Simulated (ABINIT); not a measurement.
# Beyond one shot: KF (Pm-3m), part 3 of 3

Aim: iterate the self-energy on KF (Pm-3m) and follow the gap from cycle to cycle.

ABINIT 10.8.3; LDA and many-body steps on it, plane waves. Known limits of the many-body steps: not at the basis limit; coarse k mesh.

So far. Step 10 (evGW, cycle 1): Against G0W0 in ABINIT (4×4×4 mesh, 40 bands, screening to 106.1 eV, Godby-Needs plasmon pole), the gap moves by +1.724 eV. Step 13 (evGW, cycle 2): Against the cycle before, the gap moves by +0.146 eV.

**15. Screening, 4×4×4 mesh, 40 bands, screening to 106.1 eV**

This step: RPA screening on LDA from quasiparticle energies, plane waves, norm-conserving pseudopotentials.

Contents of run.abi:

```
acell 3*1.0 Angstrom
rprim 
  3.258955000000 0.000000000000 0.000000000000
  0.000000000000 3.258955000000 0.000000000000
  0.000000000000 0.000000000000 3.258955000000
ntypat 2
znucl 19 9
natom 2
typat 1 2
xred 
  0.000000000000 0.000000000000 0.000000000000
  0.500000000000 0.500000000000 0.500000000000
pp_dirpath "pseudos"
pseudos "K.upf, F.upf"
ecut 36
ngkpt 4 4 4
nshiftk 1
shiftk 0 0 0
kptopt 1
chksymbreak 0
istwfk *1
occopt 1
irdwfk 1
optdriver 3
nband 40
ecuteps 3.9
inclvkb 2
awtr 1
symchi 1
irdqps 1
gwcalctyp 10
nqptdm 9
qptdm 
  0.2500000000 0.0000000000 0.0000000000
  0.5000000000 0.0000000000 0.0000000000
  0.2500000000 0.2500000000 0.0000000000
  0.5000000000 0.2500000000 0.0000000000
  0.5000000000 0.5000000000 0.0000000000
  0.2500000000 0.2500000000 0.2500000000
  0.5000000000 0.2500000000 0.2500000000
  0.5000000000 0.5000000000 0.2500000000
  0.5000000000 0.5000000000 0.5000000000
indata_prefix "in"
outdata_prefix "out"
tmpdata_prefix "tmp"
```

Contents of mrgscr.stdin:

```
2
merged
q0_SCR
out_SCR
1
```

Run with:

```
$ OMP_NUM_THREADS=1 mpirun -n 4 abinit run.abi > log; mrgscr < mrgscr.stdin
```

Numbers of over 12 decimals in the logs are rounded to 6 here.

Log:

```text
.Version 10.8.3 of ABINIT. v10.8.2 released Aug 2026.

 Symmetries : space group Pm -3 m (#221); Bravais cP (primitive cubic)
[... echo of the input left out ...]
== DATASET  1 ==================================================================
-   mpi_nproc: 4, omp_nthreads: 1 (-1 if OMP is not activated)

--- !DatasetInfo
iteration_state: {dtset: 1, }
dimensions: {natom: 2, nkpt: 10, mband: 40, nsppol: 1, nspinor: 1, nspden: 1, mpw: 2469, }
cutoff_energies: {ecut:  36.0, pawecutdg:  -1.0, }
[...]
q-point number  1        q = ( 0.250000, 0.000000, 0.000000) [r.l.u.]
--------------------------------------------------------------------------------
[... chi0 elements left out ...]
  Average fulfillment of the sum rule on Im[epsilon] for q-point    2 :     76.60  [%]

--------------------------------------------------------------------------------
  q-point number  2        q = ( 0.500000, 0.000000, 0.000000) [r.l.u.]
--------------------------------------------------------------------------------
[... chi0 elements left out ...]
  Average fulfillment of the sum rule on Im[epsilon] for q-point    3 :     66.97  [%]

 [... 7 further q-points ...]
```

Run time: 4.8 s. Hardware: 4 MPI ranks of Arm Neoverse V2, shared host; peak memory 0.44 GiB.

This step gave:

```
plasma frequency                    : 25.25 eV
plane waves in the screening matrix : 81
```

This screening reads the quasiparticle levels of the cycle before.

**16. evGW, cycle 3**

This step: evGW on LDA, plane waves, norm-conserving pseudopotentials.

run.abi: that of step 15 with these lines changed.

```diff
@@ -23,12 +23,10 @@
 irdwfk 1
-optdriver 3
+optdriver 4
 nband 40
-ecuteps 3.9
-inclvkb 2
-awtr 1
-symchi 1
-irdqps 1
 gwcalctyp 10
-nqptdm 9
-qptdm 
+ecutsigx 36
+symsigma 1
+nkptgw 10
+kptgw 
+  0.0000000000 0.0000000000 0.0000000000
   0.2500000000 0.0000000000 0.0000000000
@@ -42,2 +40,17 @@
   0.5000000000 0.5000000000 0.5000000000
+bdgw 
+  1 14
+  1 14
+  1 14
+  1 14
+  1 14
+  1 14
+  1 14
+  1 14
+  1 14
+  1 14
+ecuteps 3.9
+irdscr 1
+ppmodel 1
+irdqps 1
 indata_prefix "in"
```

Run with:

```
$ OMP_NUM_THREADS=1 mpirun -n 4 abinit run.abi > log
```

Log:

```text
.Version 10.8.3 of ABINIT. v10.8.2 released Aug 2026.

 Symmetries : space group Pm -3 m (#221); Bravais cP (primitive cubic)
[... echo of the input left out ...]
== DATASET  1 ==================================================================
-   mpi_nproc: 4, omp_nthreads: 1 (-1 if OMP is not activated)

--- !DatasetInfo
iteration_state: {dtset: 1, }
dimensions: {natom: 2, nkpt: 10, mband: 40, nsppol: 1, nspinor: 1, nspden: 1, mpw: 2469, }
cutoff_energies: {ecut:  36.0, pawecutdg:  -1.0, }
[...]
.  kptgw no:  3; Maximum DeltaE = (  -0.004   0.097) for band index:  2
[...]
.  kptgw no:  9; Maximum DeltaE = (   0.052   0.030) for band index:  2
.  kptgw no: 10; Maximum DeltaE = (  -0.033   0.122) for band index:  2

== END DATASET(S) ==============================================================
================================================================================

 -outvars: echo values of variables after computation  --------
           etotal      0.0000000000E+00
            nband          40
             nkpt          10
          spgroup         221
 [... the other variables as echoed above ...]

 Calculation completed.
```

It took 18 s on 4 MPI ranks; peak memory 0.88 GiB.

Numbers from this step:

| Property | Result |
| --- | --- |
| quasiparticle gap on the mesh | 11.84 eV |
| gap of the density functional on the mesh | 5.937 eV |
| k of the valence top | 0.5, 0.5, 0 |
| k of the conduction bottom | 0, 0, 0 |
| least direct quasiparticle gap on the computed points | 11.89 eV |

Against the cycle before, the gap moves by +0.018 eV.

**17. Screening, 4×4×4 mesh, 40 bands, screening to 106.1 eV**

This step: RPA screening on LDA, plane waves, norm-conserving pseudopotentials.

Contents of run.abi:

```
acell 3*1.0 Angstrom
rprim 
  3.258955000000 0.000000000000 0.000000000000
  0.000000000000 3.258955000000 0.000000000000
  0.000000000000 0.000000000000 3.258955000000
ntypat 2
znucl 19 9
natom 2
typat 1 2
xred 
  0.000000000000 0.000000000000 0.000000000000
  0.500000000000 0.500000000000 0.500000000000
pp_dirpath "pseudos"
pseudos "K.upf, F.upf"
ecut 36
ngkpt 4 4 4
nshiftk 1
shiftk 0 0 0
kptopt 1
chksymbreak 0
istwfk *1
occopt 1
irdwfk 1
optdriver 3
nband 40
ecuteps 3.9
inclvkb 2
awtr 1
symchi 1
gwcalctyp 10
mbpt_sciss 6.677 eV
nqptdm 1
qptdm 
  0 0 0
indata_prefix "in"
outdata_prefix "out"
tmpdata_prefix "tmp"
```

Log:

```text
.Version 10.8.3 of ABINIT. v10.8.2 released Aug 2026.

 Symmetries : space group Pm -3 m (#221); Bravais cP (primitive cubic)
[... echo of the input left out ...]
== DATASET  1 ==================================================================
-   mpi_nproc: 4, omp_nthreads: 1 (-1 if OMP is not activated)

--- !DatasetInfo
iteration_state: {dtset: 1, }
dimensions: {natom: 2, nkpt: 10, mband: 40, nsppol: 1, nspinor: 1, nspden: 1, mpw: 2469, }
cutoff_energies: {ecut:  36.0, pawecutdg:  -1.0, }
[...]
[... chi0 elements left out ...]
 For q-point:  0.000010 0.000020 0.000030
  dielectric constant =   1.7634
  dielectric constant without local fields =   1.8862

  Average fulfillment of the sum rule on Im[epsilon] for q-point    1 :     52.54  [%]
[... wings left out ...]
== END DATASET(S) ==============================================================
================================================================================

 -outvars: echo values of variables after computation  --------
           etotal      0.0000000000E+00
            nband          40
             nkpt          10
          spgroup         221
 [... the other variables as echoed above ...]

 Calculation completed.
```

Elapsed: 2.4 s, on 4 MPI ranks; peak memory 0.12 GiB; 9.2 s of CPU time.

Numbers from this step:

```yaml
eps_infinity_with_local_fields_on_this_mesh_along_the_program_s_q_direction: 1.763
the_same_without_local_fields: 1.886
plasma_frequency: 25.25 eV
plane_waves_in_the_screening_matrix: 81
```

This screening uses the functional's bands under a rigid shift, the mean opening of the cycle before.

**18. Screening, 4×4×4 mesh, 40 bands, screening to 106.1 eV**

This step: RPA screening on LDA from quasiparticle energies, plane waves, norm-conserving pseudopotentials.

run.abi: that of step 17 with these lines changed.

```diff
@@ -29,7 +29,15 @@
 symchi 1
+irdqps 1
 gwcalctyp 10
-mbpt_sciss 6.677 eV
-nqptdm 1
+nqptdm 9
 qptdm 
-  0 0 0
+  0.2500000000 0.0000000000 0.0000000000
+  0.5000000000 0.0000000000 0.0000000000
+  0.2500000000 0.2500000000 0.0000000000
+  0.5000000000 0.2500000000 0.0000000000
+  0.5000000000 0.5000000000 0.0000000000
+  0.2500000000 0.2500000000 0.2500000000
+  0.5000000000 0.2500000000 0.2500000000
+  0.5000000000 0.5000000000 0.2500000000
+  0.5000000000 0.5000000000 0.5000000000
 indata_prefix "in"
```

mrgscr.stdin is that of step 15.

Run with:

```
$ OMP_NUM_THREADS=1 mpirun -n 4 abinit run.abi > log; mrgscr < mrgscr.stdin
```

Log:

```text
.Version 10.8.3 of ABINIT. v10.8.2 released Aug 2026.

 Symmetries : space group Pm -3 m (#221); Bravais cP (primitive cubic)
[... echo of the input left out ...]
== DATASET  1 ==================================================================
-   mpi_nproc: 4, omp_nthreads: 1 (-1 if OMP is not activated)

--- !DatasetInfo
iteration_state: {dtset: 1, }
dimensions: {natom: 2, nkpt: 10, mband: 40, nsppol: 1, nspinor: 1, nspden: 1, mpw: 2469, }
cutoff_energies: {ecut:  36.0, pawecutdg:  -1.0, }
[...]
q-point number  1        q = ( 0.250000, 0.000000, 0.000000) [r.l.u.]
--------------------------------------------------------------------------------
[... chi0 elements left out ...]
  Average fulfillment of the sum rule on Im[epsilon] for q-point    2 :     76.63  [%]

--------------------------------------------------------------------------------
  q-point number  2        q = ( 0.500000, 0.000000, 0.000000) [r.l.u.]
--------------------------------------------------------------------------------
[... chi0 elements left out ...]
  Average fulfillment of the sum rule on Im[epsilon] for q-point    3 :     67.00  [%]

 [... 7 further q-points ...]
```

The job ended after 4.8 s (4 MPI ranks; peak memory 0.44 GiB; 19 s of CPU time).

Numbers from this step:

- plasma frequency: 25.25 eV
- plane waves in the screening matrix: 81

This screening reads the quasiparticle levels of the cycle before.

**19. evGW, cycle 4**

This step: evGW on LDA, plane waves, norm-conserving pseudopotentials.

run.abi: that of step 18 with these lines changed.

```diff
@@ -23,12 +23,10 @@
 irdwfk 1
-optdriver 3
+optdriver 4
 nband 40
-ecuteps 3.9
-inclvkb 2
-awtr 1
-symchi 1
-irdqps 1
 gwcalctyp 10
-nqptdm 9
-qptdm 
+ecutsigx 36
+symsigma 1
+nkptgw 10
+kptgw 
+  0.0000000000 0.0000000000 0.0000000000
   0.2500000000 0.0000000000 0.0000000000
@@ -42,2 +40,17 @@
   0.5000000000 0.5000000000 0.5000000000
+bdgw 
+  1 14
+  1 14
+  1 14
+  1 14
+  1 14
+  1 14
+  1 14
+  1 14
+  1 14
+  1 14
+ecuteps 3.9
+irdscr 1
+ppmodel 1
+irdqps 1
 indata_prefix "in"
```

Run with:

```
$ OMP_NUM_THREADS=1 mpirun -n 4 abinit run.abi > log
```

Log:

```text
.Version 10.8.3 of ABINIT. v10.8.2 released Aug 2026.

 Symmetries : space group Pm -3 m (#221); Bravais cP (primitive cubic)
[... echo of the input left out ...]
== DATASET  1 ==================================================================
-   mpi_nproc: 4, omp_nthreads: 1 (-1 if OMP is not activated)

--- !DatasetInfo
iteration_state: {dtset: 1, }
dimensions: {natom: 2, nkpt: 10, mband: 40, nsppol: 1, nspinor: 1, nspden: 1, mpw: 2469, }
cutoff_energies: {ecut:  36.0, pawecutdg:  -1.0, }
[...]
.  kptgw no:  3; Maximum DeltaE = (  -0.002   0.078) for band index:  2
[...]
.  kptgw no:  9; Maximum DeltaE = (  -0.082   0.042) for band index:  2
.  kptgw no: 10; Maximum DeltaE = (  -0.005   0.116) for band index:  2

== END DATASET(S) ==============================================================
================================================================================

 -outvars: echo values of variables after computation  --------
           etotal      0.0000000000E+00
            nband          40
             nkpt          10
          spgroup         221
 [... the other variables as echoed above ...]

 Calculation completed.
```

Wall time 18 s (4 MPI ranks); peak memory 0.88 GiB.

Numbers from this step:

```
quasiparticle gap on the mesh                         : 11.85 eV
gap of the density functional on the mesh             : 5.937 eV
k of the valence top                                  : 0.5, 0.5, 0
k of the conduction bottom                            : 0, 0, 0
least direct quasiparticle gap on the computed points : 11.90 eV
```

Against the cycle before, the gap moves by +0.003 eV.

**20. Side by side**

Times are wall times on 4 MPI ranks of Arm Neoverse V2, shared host, good to a factor of about two. A run's time includes the screening step that it read.

```csv
run,mesh,bands,screening cutoff (eV),DFT gap (eV),gap on the mesh (eV),direct (eV),ε∞ used,time
G0W0,4×4×4,40,106.1,5.937,9.954,10.014,2.10,8.2 s
"evGW0, cycle 1",4×4×4,40,106.1,5.937,10.695,10.755,2.10,23 s
"evGW0, cycle 2",4×4×4,40,106.1,5.937,10.602,10.660,2.10,23 s
"evGW0, cycle 3",4×4×4,40,106.1,5.937,10.597,10.655,2.10,23 s
"evGW, cycle 1",4×4×4,40,106.1,5.937,11.678,11.730,1.81,25 s
"evGW, cycle 2",4×4×4,40,106.1,5.937,11.824,11.876,1.77,25 s
"evGW, cycle 3",4×4×4,40,106.1,5.937,11.842,11.894,1.76,25 s
"evGW, cycle 4",4×4×4,40,106.1,5.937,11.845,11.897,1.76,25 s
```

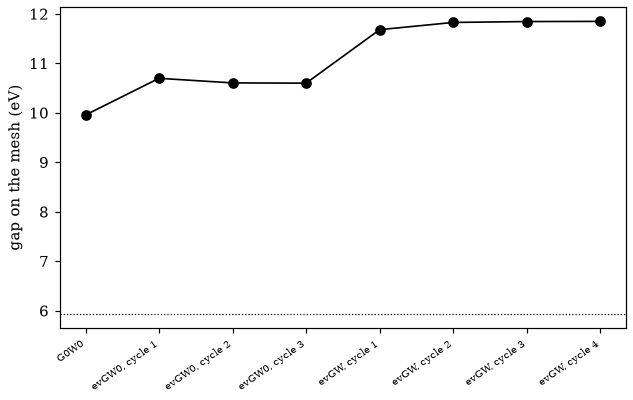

The gap through the cycles; the dotted line is the starting gap.

**21. What came out**

```json
{"G0W0": "9.954 eV", "evGW0, cycle 1": "10.695 eV", "evGW0, cycle 2": "10.602 eV", "evGW0, cycle 3": "10.597 eV", "evGW, cycle 1": "11.678 eV", "evGW, cycle 2": "11.824 eV", "evGW, cycle 3": "11.842 eV", "evGW, cycle 4": "11.845 eV", "known limits": "not at the basis limit; coarse k mesh"}
```

In words: Only the bands that the input lists are updated; the others, empty or deep, keep the functional's energies or take a rigid shift. The evGW loop starts from the last levels of evGW0, so its cycles and time come on top of those. evGW0 ends at 10.60 eV, +0.64 eV from G0W0, after 3 cycles that took 53 s beside the first screening; the last moved the gap by 0.005 eV. evGW ends at 11.85 eV, +1.89 eV from G0W0, after 4 cycles that took 100 s beside the first screening; the last moved the gap by 0.003 eV. The first cycle of evGW0 takes the full correction, without the factor Z, so it overshoots the one-shot value. Bands and cutoff are finite, so the gap is not at the basis limit. The miss can reach some tenths of an eV and take either sign; the mesh is an error of its own. The 4×4×4 mesh is coarse for this cell, which bears on the long-range parts of exchange and screening. In the updated screening the q = 0 part is built from Kohn-Sham bands under a rigid shift, the other q from the quasiparticle levels.

[Paths, hosts, dates, memory and timing lines, banners, echoed tables and standing remarks are left out of the program output.]

[Logs are printed without paths, hosts, clocks, repeated set-up lines and the standing remarks that a program may print on its own settings, such as how far it seeks lower states.]

[Runs of the session that timed out or met a known fault of the program may be left out.]

[Hosts, paths, dates, database ids (printed as entryN), source tags and the programs' standing remarks are cut or masked in the printed files.]

[G0W0 gaps are taken among the corrected bands and points alone; a level outside them can change the order at an edge.]

[Where the unnamed code stands beside ABINIT at settings called matched, ABINIT's density can come from a denser mesh and the files from another edition; pairs whose starting gaps differed by over 0.03 eV were left out, so agreement reads better than it is.]
